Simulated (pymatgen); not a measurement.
# Which structure gives this powder pattern?

A compound of cadmium and fluorine in the ratio 1 : 2, with a density of 6.39 g/cm³, gives this powder pattern with X-rays of 0.5 Å. What is its structure?

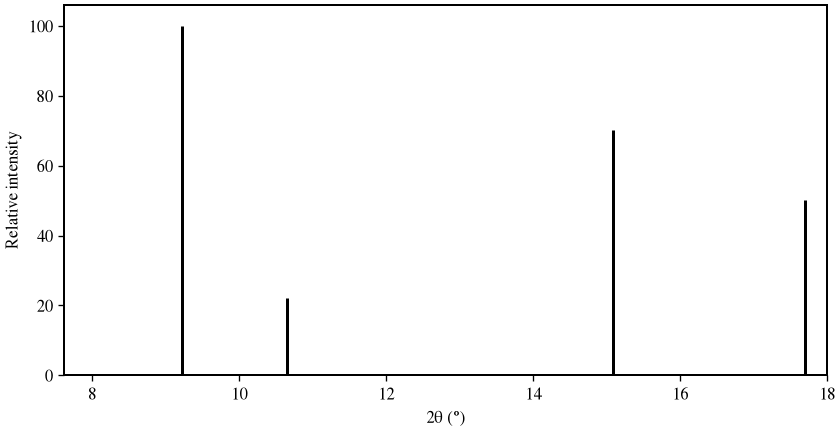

## Solution

1. With X-rays of 0.5 Å the first four lines stand at 2θ = 9.22°, 10.65°, 15.08° and 17.70°. Their sin² θ stand to each other as 3, 4, 8 and 11, sums of three squares. Only lines with all indices odd or all even occur, so the lattice is face-centred cubic, with a = 5.388 Å.
2. A formula unit weighs 150.4 g/mol. With the density of 6.39 g/cm³ the cell holds ρa³N_A/M = 4.00 of them, so four.
3. The four cadmium atoms take the points of the face-centred lattice. Eight fluorine atoms fit where a cubic cell has eight equal places of high symmetry, at the quarters of its diagonals.

CdF₂ has the fluorite structure, space group Fm3̄m, a = 5.388 Å. Each fluorine atom has four cadmium neighbours at √3a/4 = 2.33 Å. (The pattern is a simulation.)

Cost of the run (pymatgen, X-ray powder pattern, CdF2): 3 s of wall time on 1 thread of AMD EPYC 9R14 (Zen 4), shared host.
